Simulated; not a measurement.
# SiH₄S₂: one molecule under many settings, part 2 of 2

Gaussian basis; the settings change from run to run. Earlier steps stand in the parts before.

### 7 PBE0-DH/def2-mTZVPP

This run has a grid of angular degree 11.

Contents of in.yaml:

```yaml
crystal:
  periodic: [false, false, false]
  atoms:
    - {symbol: Si, position_ang: [-0.825430, 0.525771, -0.206038]}
    - {symbol: S, position_ang: [0.421317, -0.079082, 1.429285]}
    - {symbol: S, position_ang: [1.383851, -1.626938, 0.458894]}
    - {symbol: H, position_ang: [-1.677843, -0.604313, -0.646316]}
    - {symbol: H, position_ang: [0.013409, 0.993501, -1.337506]}
    - {symbol: H, position_ang: [-1.662819, 1.641728, 0.307609]}
    - {symbol: H, position_ang: [2.408816, -0.918668, -0.051529]}
basis:
  gaussian: {orbitals: def2-mTZVPP, final_grid: {core_spheres: 5, valence_spheres: 4, degree: 11}}
hamiltonian: {xc: {name: PBE0-DH}}
output: {forces: true}
```

Started as:

```bash
dft run in.yaml --threads 2 --pin off --events-out ev --progress --plain --max-ram 4352MiB
```

The log of the run, cut to the lines that bear on the results:

```text
Functional definition: PBE0-DH
  name "PBE0-DH"
  cite "Brémond & Adamo, J. Chem. Phys. 135, 024106 (2011) doi:10.1063/1.3604569"
  cite "Perdew, Burke & Ernzerhof, Phys. Rev. Lett. 77, 3865 (1996) doi:10.1103/PhysRevLett.77.3865"
[...]
930 factors; integrals over basis functions are off by at most 7.8e-4 eV
[...]
mean field -29600.03524163 eV, -1087.7812315053 hartree, gradient 3.5e-6 eV, S^2 0.000000; 0 other end points of the search recorded, 0 dependent functions left out
15 core orbitals not correlated: weight in the atoms' cores, before any rotation towards them, 1.000 or more for the frozen orbitals, at most 0.000 for the correlated occupied ones
reference -29600.03525226 eV, -1087.7812318960 hartree; 10, 10 occupied and 76, 76 virtual orbitals, 930 factors
second order -13.81377356 eV of doubles, -0.00000000 eV of singles
[...]
Total energy: -29601.76197395 eV, -1087.8446877478 hartree
Atom 0 at    -0.825430     0.525771    -0.206038 Å, force    -0.124397     0.063192    -0.163365 eV/Å
Atom 1 at     0.421317    -0.079082     1.429285 Å, force    -0.126288     0.272637     0.253735 eV/Å
Atom 2 at     1.383851    -1.626938     0.458894 Å, force     0.243163    -0.236043    -0.235073 eV/Å
Atom 3 at    -1.677843    -0.604313    -0.646316 Å, force     0.086608     0.096393     0.042734 eV/Å
Atom 4 at     0.013409     0.993501    -1.337506 Å, force    -0.070467    -0.049275     0.108124 eV/Å
Atom 5 at    -1.662819     1.641728     0.307609 Å, force     0.073160    -0.098747    -0.046748 eV/Å
Atom 6 at     2.408816    -0.918668    -0.051529 Å, force    -0.081780    -0.048157     0.040593 eV/Å
Dipole moment:     0.019462     0.142458    -0.243300 e Å
```

Run time: 2.6 s. Hardware: 2 threads of Arm Neoverse V1, shared host.

Largest force 0.412 eV/Å, dipole 1.36 D.

### 8 wB97M-V/def2-mTZVPP

Set apart from the defaults: charge +1, multiplicity 2.

Changes to in.yaml since step 7:

```diff
@@ -11,4 +11,6 @@
 basis:
-  gaussian: {orbitals: def2-mTZVPP, final_grid: {core_spheres: 5, valence_spheres: 4, degree: 11}}
-hamiltonian: {xc: {name: PBE0-DH}}
+  gaussian: {orbitals: def2-mTZVPP}
+total_charge: 1
+magnetization: {spin_polarized: true, initial_magnetization: 1}
+hamiltonian: {xc: {name: wB97M-V}}
 output: {forces: true}
```

Launched as before.

The log of the run, cut to the lines that bear on the results:

```text
Functional definition: wB97M-V
  name "wB97M-V"
  cite "Mardirossian & Head-Gordon, J. Chem. Phys. 144, 214110 (2016) doi:10.1063/1.4952647"
  cite "Becke, J. Chem. Phys. 107, 8554 (1997) doi:10.1063/1.475007"
  cite "Vydrov & Van Voorhis, J. Chem. Phys. 133, 244103 (2010) doi:10.1063/1.3521275"
  # Of w^i u^j: cxij and so on, Table III.
[...]
  gx(w, u) = 1 - cx + cx01*u + cx10*w
  gss(w, u) = css00 + css04*u^4 + css10*w + css20*w^2 + css43*w^4*u^3
  gos(w, u) = cos00 + cos10*w + (cos20 + cos21*u)*w^2 + (cos60 + cos61*u)*w^6
[...]
      + integral(e_c_pw_mod_opposite_spin*gos(b97_w_opposite, b97_u_opposite)) + vv10(b, c)
930 factors; integrals over basis functions are off by at most 7.8e-4 eV
281 factors; integrals over basis functions are off by at most 7.1e-6 eV
[...]
mean field -29603.01709276 eV, -1087.8908125133 hartree, gradient 2.8e-6 eV, S^2 0.754121; 2 other end points of the search recorded, 0 dependent functions left out
[...]
reference -29603.01713783 eV, -1087.8908141694 hartree; 25, 24 occupied and 76, 77 virtual orbitals, 930 factors
Total energy: -29603.01713783 eV, -1087.8908141694 hartree
Atom 0 at    -0.825430     0.525771    -0.206038 Å, force    -1.406331     1.011658    -2.148416 eV/Å
Atom 1 at     0.421317    -0.079082     1.429285 Å, force     0.871670    -1.154227     0.781049 eV/Å
Atom 2 at     1.383851    -1.626938     0.458894 Å, force    -0.370073     0.392742     0.841555 eV/Å
Atom 3 at    -1.677843    -0.604313    -0.646316 Å, force     0.316167     0.000380     0.327363 eV/Å
Atom 4 at     0.013409     0.993501    -1.337506 Å, force     0.066025    -0.173654     0.328572 eV/Å
Atom 5 at    -1.662819     1.641728     0.307609 Å, force     0.391562    -0.284122     0.300095 eV/Å
Atom 6 at     2.408816    -0.918668    -0.051529 Å, force     0.130979     0.207224    -0.430218 eV/Å
Dipole moment:     0.379674    -0.175509    -0.210203 e Å
```

Run time: 29 s. Hardware: 2 threads of Arm Neoverse V1, shared host; peak memory 0.43 GiB.

Largest force 2.760 eV/Å, ⟨S²⟩ 0.754.

### 9 HSE06/ANO-RCC-VTZP

Options: D3(BJ) dispersion.

Changes to in.yaml since step 8:

```diff
@@ -11,6 +11,4 @@
 basis:
-  gaussian: {orbitals: def2-mTZVPP}
-total_charge: 1
-magnetization: {spin_polarized: true, initial_magnetization: 1}
-hamiltonian: {xc: {name: wB97M-V}}
+  gaussian: {orbitals: ANO-RCC-VTZP}
+hamiltonian: {xc: {name: HSE06}, dispersion: d3bj}
 output: {forces: true}
```

Launched as before.

The log of the run, cut to the lines that bear on the results:

```text
Functional definition: HSE06
  name "HSE06"
  cite "Heyd, Scuseria & Ernzerhof, J. Chem. Phys. 118, 8207 (2003) doi:10.1063/1.1564060"
  cite "Krukau, Vydrov, Izmaylov & Scuseria, J. Chem. Phys. 125, 224106 (2006) doi:10.1063/1.2404663"
  cite "Heyd & Scuseria, J. Chem. Phys. 120, 7274 (2004) doi:10.1063/1.1668634"
  cite "Ernzerhof & Perdew, J. Chem. Phys. 109, 3313 (1998) doi:10.1063/1.476928"
  cite "Perdew, Burke & Ernzerhof, Phys. Rev. Lett. 77, 3865 (1996) doi:10.1103/PhysRevLett.77.3865"
  parent pbe
[...]
  # The whole range is PBE's own exchange, as in plane waves. The composition of these papers is wPBEh.
[...]
1319 factors; their error is unknown
93 factors; integrals over basis functions are off by at most 6.1e-6 eV
[...]
mean field -29679.90094248 eV, -1090.7162418766 hartree, gradient 6.3e-5 eV, S^2 0.000000; 0 other end points of the search recorded, 0 dependent functions left out
[...]
reference -29679.90099664 eV, -1090.7162438672 hartree; 25, 25 occupied and 133, 133 virtual orbitals, 1319 factors
Total energy: -29680.03780658 eV, -1090.7212715397 hartree
Relativity: scalar
Atom 0 at    -0.825430     0.525771    -0.206038 Å, force    -0.059129     0.039926    -0.064737 eV/Å
Atom 1 at     0.421317    -0.079082     1.429285 Å, force     0.001914     0.040078     0.083918 eV/Å
Atom 2 at     1.383851    -1.626938     0.458894 Å, force     0.038596    -0.078968    -0.028006 eV/Å
Atom 3 at    -1.677843    -0.604313    -0.646316 Å, force     0.003936    -0.004438     0.003307 eV/Å
Atom 4 at     0.013409     0.993501    -1.337506 Å, force     0.003361    -0.003444     0.004157 eV/Å
Atom 5 at    -1.662819     1.641728     0.307609 Å, force     0.001194    -0.000256     0.005497 eV/Å
Atom 6 at     2.408816    -0.918668    -0.051529 Å, force     0.010129     0.007102    -0.004136 eV/Å
Dipole moment:     0.027876     0.121494    -0.203923 e Å
```

Wall time 10 s (2 threads of Arm Neoverse V1, shared host); peak memory 0.47 GiB.

Largest force 0.096 eV/Å, dipole 1.15 D.

### 10 MP2/pcseg-2

Set apart from the defaults: a point charge of 0.50 e beside it.

Changes to in.yaml since step 9:

```diff
@@ -11,4 +11,5 @@
 basis:
-  gaussian: {orbitals: ANO-RCC-VTZP}
-hamiltonian: {xc: {name: HSE06}, dispersion: d3bj}
+  gaussian: {orbitals: pcseg-2, point_charges: [{charge: 0.50, position_ang: [5.179, 0.213, 0.210]}]}
+hamiltonian: {xc: {name: HF}}
+correlation: {method: mp2}
 output: {forces: true}
```

The command is unchanged.

The log of the run, cut to the lines that bear on the results:

```text
Functional definition: HF
  name "HF"
  cite "Fock, Z. Phys. 61, 126 (1930) doi:10.1007/BF01340294"
  parent pbe
[...]
969 factors; integrals over basis functions are off by at most 8.2e-4 eV
[...]
mean field -29561.71266398 eV, -1086.3729027529 hartree, gradient 7.9e-6 eV, S^2 0.000000; 0 other end points of the search recorded, 0 dependent functions left out
15 core orbitals not correlated: weight in the atoms' cores, before any rotation towards them, 1.000 or more for the frozen orbitals, at most 0.000 for the correlated occupied ones
reference -29561.71266398 eV, -1086.3729027529 hartree; 10, 10 occupied and 133, 133 virtual orbitals, 969 factors
second order -12.45811279 eV of doubles, -0.00000000 eV of singles
[...]
Total energy: -29574.17077678 eV, -1086.8307299536 hartree
Atom 0 at    -0.825430     0.525771    -0.206038 Å, force    -0.288136     0.102012    -0.162974 eV/Å
Atom 1 at     0.421317    -0.079082     1.429285 Å, force     0.036232     0.012628    -0.098877 eV/Å
Atom 2 at     1.383851    -1.626938     0.458894 Å, force     0.197921     0.138463    -0.068800 eV/Å
Atom 3 at    -1.677843    -0.604313    -0.646316 Å, force     0.211789     0.192748     0.095318 eV/Å
Atom 4 at     0.013409     0.993501    -1.337506 Å, force    -0.096724    -0.105077     0.217452 eV/Å
Atom 5 at    -1.662819     1.641728     0.307609 Å, force     0.212967    -0.230088    -0.076799 eV/Å
Atom 6 at     2.408816    -0.918668    -0.051529 Å, force    -0.301150    -0.120692     0.064087 eV/Å
Dipole moment:    -0.154442     0.148540    -0.228713 e Å
```

Run time: 4.5 s. Hardware: 2 threads of Arm Neoverse V1, shared host; peak memory 0.45 GiB.

Largest force 0.346 eV/Å, dipole 1.51 D.

### 11 All runs side by side

```csv
level,charge,multiplicity,geometry,functions,energy (eV),time
r2SCAN50/cc-pVTZ-DK,0,1,scaled,158,-29687.531,4.4 s
B3LYP5/def2-SVPD,0,1,relaxed,110,-29601.302,2.5 s
wB97/cc-pVDZ,0,1,shaken,74,-29609.782,3.4 s
wB97X/cc-pVTZ,0,3,relaxed,158,-29610.870,2.3 min
r2SCAN/def2-SVPD,1,2,relaxed,110,-29593.302,31 s
PBE0-DH/def2-mTZVPP,0,1,relaxed,101,-29601.762,2.6 s
wB97M-V/def2-mTZVPP,1,2,relaxed,101,-29603.017,29 s
HSE06/ANO-RCC-VTZP,0,1,relaxed,158,-29680.038,10 s
MP2/pcseg-2,0,1,"relaxed, point charge",158,-29574.171,4.5 s
```

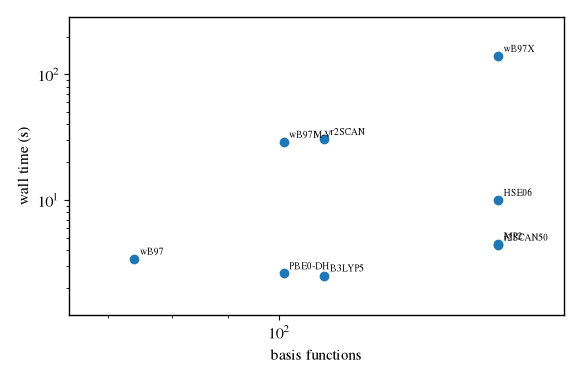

Wall time against the number of basis functions (shared host).

### 12 Outcome

What follows sums up all 2 parts.

| quantity | value |
| --- | --- |
| runs | 9 |
| quickest | B3LYP5/def2-SVPD, 2.5 s |
| slowest | wB97X/cc-pVTZ, 2.3 min |
| spread of total energies, same state and geometry | 78.7 eV |
| dipole, same state and geometry | 1.15 to 1.36 D |

wB97X/cc-pVTZ took 56 times as long as B3LYP5/def2-SVPD. The jobs differ in tasks and options as well as level. Total energies at one charge and spin differ by 79 eV between levels, so only differences within one level mean anything. Some of these runs are scalar-relativistic and others not, which shifts the totals of all-electron atoms past neon by eV; core potentials, where a basis has them, take the core out of the total altogether. At the PBE0-D4/def2-TZVP geometry and in the same state, runs without warnings or point charges leave forces up to 0.94 eV/Å (B3LYP5/def2-SVPD), against 19.7 eV/Å where the atoms were moved. At that geometry and state the dipole changes by 18 % between the lowest and highest value.
